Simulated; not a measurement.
**Geometry relaxation, with input and output: CaRhO3 (part 1 of 2)**

The run: geometry relaxation of CaRhO3 (Cmcm, 10 atoms in the cell). Method and program: DFT PBE, scalar-relativistic, plane waves, PAW, spin-polarised.

The structure derives from a Materials Project entry. It belongs to a series of runs on one base structure; here: volume × 0.97, shape and atoms relaxed. Figures and captions count atoms from 1; the log counts them from 0 in places.

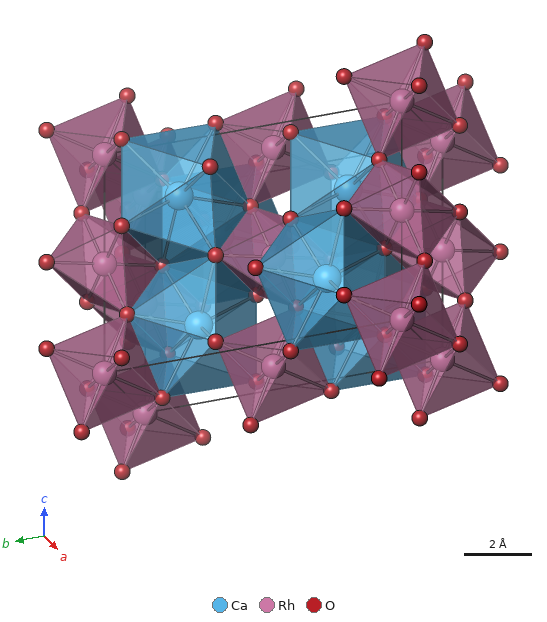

Fig. 1: The input geometry (polyhedral view of the cell 2 times as large as that of the calculation, set on its symmetry axes, seen at an oblique angle; polyhedra are completed across the faces of the cell).

Input:
```yaml
crystal:
  lattice:
    - [1.5549299776, -4.8881954278, 0.0]
    - [1.5549299776, 4.8881954278, 0.0]
    - [0.0, 0.0, 7.2739682763]
  atoms:
    - { symbol: Ca, position: [0.7486962726, 0.2513037274, 0.25] }
    - { symbol: Ca, position: [0.2513037274, 0.7486962726, 0.75] }
    - { symbol: Rh, position: [0.0, 0.0, 0.5], spin: 0.52 }
    - { symbol: Rh, position: [0.0, 0.0, 0.0], spin: 0.52 }
    - { symbol: O, position: [0.076622521, 0.923377479, 0.25], spin: 0.17 }
    - { symbol: O, position: [0.923377479, 0.076622521, 0.75], spin: 0.17 }
    - { symbol: O, position: [0.3738985891, 0.6261014109, 0.4480018683], spin: 0.12 }
    - { symbol: O, position: [0.6261014109, 0.3738985891, 0.5519981317], spin: 0.12 }
    - { symbol: O, position: [0.3738985891, 0.6261014109, 0.0519981317], spin: 0.12 }
    - { symbol: O, position: [0.6261014109, 0.3738985891, 0.9480018683], spin: 0.12 }
basis:
  ecutwfc: 420
kpoints:
  mp_grid: { grid: [12, 12, 6] }
hamiltonian:
  xc: pbe
scf:
  occupations: { method: gaussian, width: 0.1 }
output:
  forces: true
  stress: true
  eigenvalues: true
  populations: true
magnetization:
  spin_polarized: true
relax:
  adjacent_minimum: "off"
  f_tol: 0.01
  max_steps: 30
  cell: { stress_tol: 0.1, fix: [volume] }
```

Machine: 2 threads of Arm Neoverse V1, 24 GiB of memory available, shared host.

Command:
```bash
dft run input.yaml --threads 2 --pin off --max-ram 5120MiB --backend cpu --events-out ev --progress --plain --runs-dir out
```

Output:
```
Engine: dft, aarch64-unknown-linux-gnu
Pseudopotentials: kind: paw
Pseudopotential: Ca, paw, valence charge 10, recommended cutoff 420 eV (normal), Ca.paw
Pseudopotential: Rh, paw, valence charge 17, recommended cutoff 420 eV (normal), Rh.paw
Pseudopotential: O, paw, valence charge 6, recommended cutoff 420 eV (normal), O.paw
Functional definition: PBE
  parameter kappa = 0.804
  parameter beta = 0.06672455060314922
  exchange = pbe_x(kappa = kappa, mu = beta*pi^2/3)
  correlation = pbe_c(beta = beta)
Crystal: 10 atoms, lattice volume = 110.576 Å³
Basis set: ecut = 420 eV, 2173 PW (Γ), exchange–correlation on 72×72×100 points (8 copies of the dense FFT grid, shifted against one another)
Bands: 56, of which v1, the nominal top of the filled ones, is band 45 counted from 1 (44 counted from 0)
Symmetry: 8 space group operations
Space group: Cmcm (ITA 63), of the structure as read, at distance tolerance 4.8e-5 Å
Magnetic group: BNS 63.457 (UNI 555), of the structure as read, at distance tolerance 4.8e-5 Å
k-points: 172 of 864
Non-local potential: Ca, projectors of the file, l = 0: 3, l = 1: 2, l = 2: 2
Non-local potential: Rh, projectors of the file, l = 0: 3, l = 1: 2, l = 2: 2, l = 3: 1
Non-local potential: O, projectors of the file, l = 0: 2, l = 1: 2, l = 2: 1
PAW form: soft (Blöchl's): semilocal exchange-correlation on the pseudo side does not see the compensation charge
PAW one-centre angular grid: Ca, 110 points (default); XC on 64 Gauss nodes
PAW one-centre angular grid: Rh, 590 points (default); XC on 64 Gauss nodes
PAW one-centre angular grid: O, 110 points (default); XC on 64 Gauss nodes
Initial density: superposition of atomic densities (chi_scale 0.1, normalization cell, long waves kept (reshape's long-wave potential 0.05 eV rms))
Starting moments: Σ|m| = 1.86 μB on 8 of 10 sites
Initial wavefunctions: pseudopotential atomic-orbital guess
Functional: x = pbe(κ = 0.804, μ = 0.2195149727645171), c = pbe(β = 0.06672455060314922)
SCF iter   1: F=—  HF=-19843.538063 eV  |F-HF|=—  |Δ(HF+E_count)|=         —  Δρ=7.90e-2 (↑7.90e-2 ↓7.52e-2)  dr2=4.68e1  dr2_m=1.20e-1  M=1.631 μB ∫|m|=1.660 μB  β_m=0.30  ethr=3.10e-3  ⟨swp⟩=9.9  Hψ=93776  notcnv=0
Mixer restart at iter 1: flushing history
preconditioner: auto → Kerker (q_TF=auto, 2.636 Å⁻¹)  [metal: Δε(μ)=0.001 eV  Ē_g=12.013 eV  σ=0.100 eV  W_gap=0.01  n_scr=30 (ndim 8)  ℏωp=29.5 eV  f_vac=0.000  D(μ)=7.52/eV (n_scr^D=80)]
spin=Collinear: Kerker preconditioning applied to the charge; magnetization (m = ρ↑ − ρ↓) channel mixes plain (no charge-response kernel on spin).
SCF iter   2: F=—  HF=-19842.029649 eV  |F-HF|=—  |Δ(HF+E_count)|=    1.51e0  Δρ=4.32e-2 (↑4.32e-2 ↓3.89e-2)  dr2=1.28e1  dr2_m=9.22e-2  M=1.581 μB ∫|m|=1.618 μB  β_m=0.43  ethr=3.10e-3  ⟨swp⟩=2.9  Hψ=37714  notcnv=0  defer=1567
SCF iter   3: F=—  HF=-19845.311423 eV  |F-HF|=—  |Δ(HF+E_count)|=    3.28e0  Δρ=2.21e-2 (↑2.21e-2 ↓2.06e-2)  dr2=3.70e0  dr2_m=2.76e-2  M=1.636 μB ∫|m|=1.677 μB  β_m=0.64  ethr=3.10e-3  ⟨swp⟩=3.5  Hψ=42549  notcnv=0  defer=1659
SCF iter   4: F=—  HF=-19845.056044 eV  |F-HF|=—  |Δ(HF+E_count)|=   2.55e-1  Δρ=1.21e-2 (↑1.21e-2 ↓1.11e-2)  dr2=3.11e-1  dr2_m=4.54e-3  M=1.843 μB ∫|m|=1.902 μB  β_m=0.61  ethr=3.10e-3  ⟨swp⟩=2.9  Hψ=36988  notcnv=0  defer=1975
SCF iter   5: F=—  HF=-19845.961771 eV  |F-HF|=—  |Δ(HF+E_count)|=   9.06e-1  Δρ=5.70e-3 (↑5.70e-3 ↓5.22e-3)  dr2=9.70e-2  dr2_m=2.42e-3  M=1.881 μB ∫|m|=1.937 μB  β_m=0.80  ethr=3.46e-4  ⟨swp⟩=2.0  Hψ=32290  notcnv=0  defer=2030
SCF iter   6: F=—  HF=-19846.152098 eV  |F-HF|=—  |Δ(HF+E_count)|=         —  Δρ=2.33e-3 (↑2.33e-3 ↓2.25e-3)  dr2=2.09e-2  dr2_m=5.84e-4  M=1.964 μB ∫|m|=2.024 μB  β_m=0.80  ethr=1.08e-4  ⟨swp⟩=2.0  Hψ=35810  notcnv=0  defer=2030
Mixer restart at iter 6: flushing history
SCF iter   7: F=—  HF=-19846.159543 eV  |F-HF|=—  |Δ(HF+E_count)|=   7.44e-3  Δρ=1.15e-3 (↑1.15e-3 ↓9.67e-4)  dr2=4.05e-3  dr2_m=8.85e-5  M=1.968 μB ∫|m|=2.030 μB  β_m=0.90  ethr=2.32e-5  ⟨swp⟩=2.0  Hψ=27398  notcnv=0  defer=2028
SCF iter   8: F=—  HF=-19846.159272 eV  |F-HF|=—  |Δ(HF+E_count)|=   2.71e-4  Δρ=3.27e-4 (↑3.23e-4 ↓3.27e-4)  dr2=8.10e-4  dr2_m=3.19e-6  M=1.968 μB ∫|m|=2.032 μB  β_m=0.95  ethr=4.50e-6  ⟨swp⟩=2.1  Hψ=27456  notcnv=0  defer=2028
SCF iter   9: F=—  HF=-19846.159342 eV  |F-HF|=—  |Δ(HF+E_count)|=   7.03e-5  Δρ=1.80e-4 (↑1.58e-4 ↓1.80e-4)  dr2=2.97e-4  dr2_m=9.82e-7  M=1.968 μB ∫|m|=2.032 μB  β_m=0.98  ethr=9.00e-7  ⟨swp⟩=2.4  Hψ=27745  notcnv=0  defer=2028
SCF iter  10: F=—  HF=-19846.159328 eV  |F-HF|=—  |Δ(HF+E_count)|=   1.35e-5  Δρ=9.46e-5 (↑8.78e-5 ↓9.46e-5)  dr2=6.69e-5  dr2_m=1.32e-7  M=1.969 μB ∫|m|=2.033 μB  β_m=0.99  ethr=3.30e-7  ⟨swp⟩=2.0  Hψ=27584  notcnv=0  defer=2028
SCF iter  11: F=—  HF=-19846.159354 eV  |F-HF|=—  |Δ(HF+E_count)|=   2.54e-5  Δρ=3.41e-5 (↑1.73e-5 ↓3.41e-5)  dr2=2.23e-6  dr2_m=2.03e-7  M=1.969 μB ∫|m|=2.033 μB  β_m=0.99  ethr=7.43e-8  ⟨swp⟩=2.0  Hψ=27329  notcnv=0  defer=2028
SCF iter  12: F=—  HF=-19846.159355 eV  |F-HF|=—  |Δ(HF+E_count)|=   1.51e-6  Δρ=9.54e-6 (↑9.54e-6 ↓7.18e-6)  dr2=2.97e-7  dr2_m=7.44e-9  M=1.969 μB ∫|m|=2.033 μB  β_m=1.00  ethr=2.48e-9  ⟨swp⟩=2.0  Hψ=34828  notcnv=0  defer=2028
SCF iter  13: F=—  HF=-19846.159355 eV  |F-HF|=—  |Δ(HF+E_count)|=   3.81e-8  Δρ=3.25e-6 (↑2.55e-6 ↓3.25e-6)  dr2=4.28e-8  dr2_m=3.89e-10  M=1.969 μB ∫|m|=2.033 μB  β_m=1.00  ethr=3.30e-10  ⟨swp⟩=2.2  Hψ=30013  notcnv=0  defer=2028
SCF iter  14: F=-19846.159355 eV  HF=-19846.159355 eV  |F-HF|=4.42e-9  |Δ(HF+E_count)|=   6.33e-9  Δρ=1.45e-6 (↑1.25e-6 ↓1.45e-6)  dr2=1.04e-8  dr2_m=6.95e-11  M=1.969 μB ∫|m|=2.033 μB  ethr=4.76e-11  ⟨swp⟩=10.6  Hψ=86240  notcnv=0
SCF 1 converged in 14 iterations: F = -19846.159355 eV  dr2 = 1.04e-8
  greatest PAW one-centre occupation: 1.000 electrons in one spin orbital (limit 2), on the Rh atom at site 3 (counted from 0), in its partial waves of l = 0
relax step   1: F+E_penalty+E_count = -19846.15935535 eV  Δ(F+E_penalty+E_count) = +0.000e0 eV  max|allowed force component| = 2.294e-1 eV/Å  Δτ_max = 0.0000 Å  P = +5.806 GPa  Ω = 110.576 Å³  fix = [volume]  reactions: volume +5.806 GPa  (14 SCF iters, dr2 threshold 1.00e-7 eV, accepted)
Basis set: ecut = 420 eV, 2181 PW (Γ), exchange–correlation on 72×72×100 points (8 copies of the dense FFT grid, shifted against one another)
Initial density: handed on by an earlier stage of this run
Starting moments: Σ|m| = 1.86 μB on 8 of 10 sites; this step starts from the density that it was given
Initial wavefunctions: those handed on with the density
iter 1 solved again at ethr=4.91e-6 eV; its pass at ethr=3.10e-3 eV (dr2=4.42e-3 eV) is discarded
SCF iter   1: F=—  HF=-19846.166600 eV  |F-HF|=—  |Δ(HF+E_count)|=         —  Δρ=1.37e-3 (↑1.37e-3 ↓1.22e-3)  dr2=4.50e-3  dr2_m=1.64e-4  M=1.969 μB ∫|m|=2.033 μB  β_m=0.65  ethr=4.91e-6  ⟨swp⟩=2.0  Hψ=101657  notcnv=0
preconditioner: auto → Kerker (q_TF=auto, 2.227 Å⁻¹)  [metal: Δε(μ)=0.009 eV  Ē_g=13.295 eV  σ=0.100 eV  W_gap=0.05  n_scr=18 (ndim 8)  ℏωp=29.5 eV  f_vac=0.002  D(μ)=3.24/eV (n_scr^D=26)]
spin=Collinear: Kerker preconditioning applied to the charge; magnetization (m = ρ↑ − ρ↓) channel mixes plain (no charge-response kernel on spin).
SCF iter   2: F=—  HF=-19846.167468 eV  |F-HF|=—  |Δ(HF+E_count)|=   8.68e-4  Δρ=4.82e-4 (↑4.82e-4 ↓3.71e-4)  dr2=5.61e-4  dr2_m=2.78e-5  M=1.968 μB ∫|m|=2.032 μB  β_m=0.52  ethr=4.91e-6  ⟨swp⟩=2.0  Hψ=29853  notcnv=0
SCF iter   3: F=—  HF=-19846.167397 eV  |F-HF|=—  |Δ(HF+E_count)|=   7.13e-5  Δρ=2.26e-4 (↑2.26e-4 ↓1.88e-4)  dr2=2.03e-4  dr2_m=5.30e-6  M=1.968 μB ∫|m|=2.032 μB  β_m=0.76  ethr=6.23e-7  ⟨swp⟩=1.0  Hψ=19264  notcnv=0
SCF iter   4: F=—  HF=-19846.167391 eV  |F-HF|=—  |Δ(HF+E_count)|=   5.18e-6  Δρ=6.51e-5 (↑5.05e-5 ↓6.51e-5)  dr2=1.96e-5  dr2_m=7.86e-7  M=1.969 μB ∫|m|=2.033 μB  β_m=0.88  ethr=2.26e-7  ⟨swp⟩=2.1  Hψ=30257  notcnv=0
SCF iter   5: F=—  HF=-19846.167396 eV  |F-HF|=—  |Δ(HF+E_count)|=   4.12e-6  Δρ=1.84e-5 (↑1.77e-5 ↓1.84e-5)  dr2=1.88e-6  dr2_m=6.17e-8  M=1.969 μB ∫|m|=2.033 μB  β_m=0.94  ethr=2.18e-8  ⟨swp⟩=2.1  Hψ=29557  notcnv=0
SCF iter   6: F=—  HF=-19846.167395 eV  |F-HF|=—  |Δ(HF+E_count)|=   5.16e-7  Δρ=9.27e-6 (↑6.04e-6 ↓9.27e-6)  dr2=1.98e-7  dr2_m=9.65e-9  M=1.969 μB ∫|m|=2.033 μB  β_m=0.94  ethr=2.09e-9  ⟨swp⟩=2.0  Hψ=27068  notcnv=0
iter 7 did not close the SCF: its close was put off for a magnetic moment that had not settled (scf_convergence_deferred on its scf_iter line)
SCF iter   7: F=-19846.167395 eV  HF=-19846.167396 eV  |F-HF|=7.76e-7  |Δ(HF+E_count)|=   6.18e-7  Δρ=1.57e-5 (↑9.11e-6 ↓1.57e-5)  dr2=8.69e-7  dr2_m=2.30e-8  M=1.969 μB ∫|m|=2.033 μB  β_m=0.97  ethr=2.20e-10  ⟨swp⟩=2.7  Hψ=59622  notcnv=0
SCF iter   8: F=-19846.167395 eV  HF=-19846.167396 eV  |F-HF|=1.03e-7  |Δ(HF+E_count)|=   1.18e-7  Δρ=5.39e-6 (↑3.39e-6 ↓5.39e-6)  dr2=1.16e-7  dr2_m=2.29e-9  M=1.969 μB ∫|m|=2.033 μB  ethr=2.20e-10  ⟨swp⟩=1.1  Hψ=47784  notcnv=0
SCF 2 converged in 8 iterations: F = -19846.167395 eV  dr2 = 1.16e-7
relax step   2: F+E_penalty+E_count = -19846.16739543 eV  Δ(F+E_penalty+E_count) = -8.040e-3 eV  max|allowed force component| = 3.485e-2 eV/Å  Δτ_max = 0.0133 Å  P = +5.005 GPa  Ω = 110.576 Å³  energy of the carried Pulay correction = -3.218e-16 eV  fix = [volume]  reactions: volume +5.005 GPa  (8 SCF iters, dr2 threshold 1.00e-6 eV, accepted)
iter 1 solved again at ethr=1.11e-7 eV; its pass at ethr=3.10e-3 eV (dr2=1.00e-4 eV) is discarded
SCF iter   1: F=—  HF=-19846.167999 eV  |F-HF|=—  |Δ(HF+E_count)|=         —  Δρ=3.83e-4 (↑3.83e-4 ↓2.92e-4)  dr2=1.14e-4  dr2_m=1.75e-5  M=1.968 μB ∫|m|=2.032 μB  β_m=0.65  ethr=1.11e-7  ⟨swp⟩=3.0  Hψ=93479  notcnv=0
preconditioner: auto → Kerker (q_TF=auto, 2.227 Å⁻¹)  [metal: Δε(μ)=0.010 eV  Ē_g=13.298 eV  σ=0.100 eV  W_gap=0.06  n_scr=18 (ndim 8)  ℏωp=29.5 eV  f_vac=0.002  D(μ)=3.29/eV (n_scr^D=26)]
spin=Collinear: Kerker preconditioning applied to the charge; magnetization (m = ρ↑ − ρ↓) channel mixes plain (no charge-response kernel on spin).
SCF iter   2: F=—  HF=-19846.168045 eV  |F-HF|=—  |Δ(HF+E_count)|=   4.64e-5  Δρ=1.52e-4 (↑1.52e-4 ↓1.24e-4)  dr2=2.52e-5  dr2_m=3.21e-6  M=1.968 μB ∫|m|=2.032 μB  β_m=0.65  ethr=1.11e-7  ⟨swp⟩=3.0  Hψ=34152  notcnv=0
SCF iter   3: F=—  HF=-19846.168055 eV  |F-HF|=—  |Δ(HF+E_count)|=   9.29e-6  Δρ=2.75e-5 (↑2.51e-5 ↓2.75e-5)  dr2=2.52e-6  dr2_m=7.62e-8  M=1.968 μB ∫|m|=2.032 μB  β_m=0.72  ethr=2.80e-8  ⟨swp⟩=2.7  Hψ=34459  notcnv=0
SCF iter   4: F=—  HF=-19846.168055 eV  |F-HF|=—  |Δ(HF+E_count)|=   4.80e-8  Δρ=9.38e-6 (↑9.38e-6 ↓9.30e-6)  dr2=3.65e-7  dr2_m=7.40e-9  M=1.968 μB ∫|m|=2.032 μB  β_m=0.84  ethr=2.80e-9  ⟨swp⟩=2.6  Hψ=32711  notcnv=0
SCF iter   5: F=—  HF=-19846.168055 eV  |F-HF|=—  |Δ(HF+E_count)|=   1.32e-7  Δρ=4.32e-6 (↑3.22e-6 ↓4.32e-6)  dr2=6.55e-8  dr2_m=2.14e-9  M=1.968 μB ∫|m|=2.032 μB  β_m=0.92  ethr=4.06e-10  ⟨swp⟩=2.0  Hψ=26622  notcnv=0
SCF iter   6: F=-19846.168055 eV  HF=-19846.168055 eV  |F-HF|=1.07e-8  |Δ(HF+E_count)|=   1.47e-8  Δρ=2.38e-6 (↑1.93e-6 ↓2.38e-6)  dr2=1.54e-8  dr2_m=2.02e-10  M=1.968 μB ∫|m|=2.032 μB  ethr=7.28e-11  ⟨swp⟩=1.8  Hψ=53325  notcnv=0
SCF 3 converged in 6 iterations: F = -19846.168055 eV  dr2 = 1.54e-8
relax step   3: F+E_penalty+E_count = -19846.16805496 eV  Δ(F+E_penalty+E_count) = -6.595e-4 eV  max|allowed force component| = 1.378e-2 eV/Å  Δτ_max = 0.0034 Å  P = +4.964 GPa  Ω = 110.576 Å³  energy of the carried Pulay correction = +1.609e-16 eV  fix = [volume]  reactions: volume +4.964 GPa  (6 SCF iters, dr2 threshold 3.24e-7 eV, accepted)
iter 1 solved again at ethr=6.90e-8 eV; its pass at ethr=3.10e-3 eV (dr2=6.21e-5 eV) is discarded
SCF iter   1: F=—  HF=-19846.168131 eV  |F-HF|=—  |Δ(HF+E_count)|=         —  Δρ=1.35e-4 (↑1.14e-4 ↓1.35e-4)  dr2=6.89e-5  dr2_m=2.84e-6  M=1.966 μB ∫|m|=2.029 μB  β_m=0.65  ethr=6.90e-8  ⟨swp⟩=2.0  Hψ=82295  notcnv=0
preconditioner: auto → Kerker (q_TF=auto, 2.227 Å⁻¹)  [metal: Δε(μ)=0.010 eV  Ē_g=13.298 eV  σ=0.100 eV  W_gap=0.05  n_scr=18 (ndim 8)  ℏωp=29.5 eV  f_vac=0.002  D(μ)=3.33/eV (n_scr^D=26)]
spin=Collinear: Kerker preconditioning applied to the charge; magnetization (m = ρ↑ − ρ↓) channel mixes plain (no charge-response kernel on spin).
SCF iter   2: F=—  HF=-19846.168118 eV  |F-HF|=—  |Δ(HF+E_count)|=   1.28e-5  Δρ=5.18e-5 (↑5.18e-5 ↓4.78e-5)  dr2=1.48e-5  dr2_m=4.16e-7  M=1.966 μB ∫|m|=2.029 μB  β_m=0.64  ethr=6.90e-8  ⟨swp⟩=2.0  Hψ=30355  notcnv=0
SCF iter   3: F=—  HF=-19846.168113 eV  |F-HF|=—  |Δ(HF+E_count)|=   4.54e-6  Δρ=1.55e-5 (↑1.55e-5 ↓1.55e-5)  dr2=2.12e-6  dr2_m=1.06e-8  M=1.966 μB ∫|m|=2.030 μB  β_m=0.77  ethr=1.65e-8  ⟨swp⟩=2.2  Hψ=29035  notcnv=0
SCF iter   4: F=—  HF=-19846.168113 eV  |F-HF|=—  |Δ(HF+E_count)|=   2.62e-7  Δρ=9.52e-6 (↑5.86e-6 ↓9.52e-6)  dr2=1.84e-7  dr2_m=2.10e-8  M=1.966 μB ∫|m|=2.030 μB  β_m=0.89  ethr=2.35e-9  ⟨swp⟩=2.4  Hψ=29479  notcnv=0
SCF iter   5: F=—  HF=-19846.168113 eV  |F-HF|=—  |Δ(HF+E_count)|=   1.01e-7  Δρ=2.86e-6 (↑2.86e-6 ↓1.99e-6)  dr2=1.51e-8  dr2_m=4.06e-10  M=1.966 μB ∫|m|=2.030 μB  β_m=0.87  ethr=2.04e-10  ⟨swp⟩=2.0  Hψ=31318  notcnv=0
SCF iter   6: F=-19846.168113 eV  HF=-19846.168113 eV  |F-HF|=5.06e-9  |Δ(HF+E_count)|=   9.66e-9  Δρ=1.58e-6 (↑1.11e-6 ↓1.58e-6)  dr2=7.20e-9  dr2_m=2.66e-10  M=1.966 μB ∫|m|=2.030 μB  ethr=1.68e-11  ⟨swp⟩=1.2  Hψ=51575  notcnv=0
SCF 4 converged in 6 iterations: F = -19846.168113 eV  dr2 = 7.20e-9
relax step   4: F+E_penalty+E_count = -19846.16811315 eV  Δ(F+E_penalty+E_count) = -5.819e-5 eV  max|allowed force component| = 2.288e-3 eV/Å  Δτ_max = 0.0016 Å  P = +4.962 GPa  Ω = 110.576 Å³  energy of the carried Pulay correction = -2.413e-16 eV  fix = [volume]  reactions: volume +4.962 GPa  (6 SCF iters, dr2 threshold 6.36e-8 eV, accepted)
Initial wavefunctions: pseudopotential atomic-orbital guess (no wavefunctions were taken with the density)
iter 1 solved again at ethr=3.89e-7 eV; its pass at ethr=3.10e-3 eV (dr2=3.50e-4 eV) is discarded
SCF iter   1: F=—  HF=-19846.167904 eV  |F-HF|=—  |Δ(HF+E_count)|=         —  Δρ=1.06e-4 (↑1.06e-4 ↓7.65e-5)  dr2=8.39e-7  dr2_m=4.14e-7  M=1.966 μB ∫|m|=2.030 μB  β_m=0.65  ethr=3.89e-7  ⟨swp⟩=3.0  Hψ=130788  notcnv=0
preconditioner: auto → Kerker (q_TF=auto, 2.227 Å⁻¹)  [metal: Δε(μ)=0.010 eV  Ē_g=13.298 eV  σ=0.100 eV  W_gap=0.05  n_scr=18 (ndim 8)  ℏωp=29.5 eV  f_vac=0.002  D(μ)=3.32/eV (n_scr^D=26)]
spin=Collinear: Kerker preconditioning applied to the charge; magnetization (m = ρ↑ − ρ↓) channel mixes plain (no charge-response kernel on spin).
SCF iter   2: F=—  HF=-19846.168182 eV  |F-HF|=—  |Δ(HF+E_count)|=   2.78e-4  Δρ=3.77e-5 (↑3.77e-5 ↓2.75e-5)  dr2=1.11e-7  dr2_m=5.06e-8  M=1.966 μB ∫|m|=2.030 μB  β_m=0.65  ethr=9.32e-10  ⟨swp⟩=2.0  Hψ=31137  notcnv=0
SCF iter   3: F=—  HF=-19846.168222 eV  |F-HF|=—  |Δ(HF+E_count)|=   4.05e-5  Δρ=6.42e-7 (↑5.44e-7 ↓6.42e-7)  dr2=4.63e-10  dr2_m=2.12e-11  M=1.966 μB ∫|m|=2.030 μB  β_m=0.71  ethr=1.24e-10  ⟨swp⟩=2.2  Hψ=27240  notcnv=0
SCF iter   4: F=-19846.168223 eV  HF=-19846.168223 eV  |F-HF|=4.37e-11  |Δ(HF+E_count)|=   1.19e-6  Δρ=2.54e-7 (↑1.99e-7 ↓2.54e-7)  dr2=1.93e-10  dr2_m=5.63e-12  M=1.966 μB ∫|m|=2.030 μB  ethr=1.00e-12  ⟨swp⟩=3.6  Hψ=77144  notcnv=0
SCF 5 converged in 4 iterations: F = -19846.168223 eV  dr2 = 1.93e-10
relax step   5: F+E_penalty+E_count = -19846.16822316 eV  Δ(F+E_penalty+E_count) = -1.100e-4 eV  max|allowed force component| = 2.299e-3 eV/Å  Δτ_max = 0.0000 Å  P = +4.962 GPa  Ω = 110.576 Å³  fix = [volume]  reactions: volume +4.962 GPa  stress off target by 3.21e-2 GPa on what of the cell is left free  SCF on the basis re-selected at this cell (its energy is not comparable with the rows above)  (4 SCF iters)
```

The PBE fixed-volume relaxation behind this (10 atoms in its input) took 6.1 min of wall time on 2 threads of Arm Neoverse V1. The machine was shared, and the program was a development build.
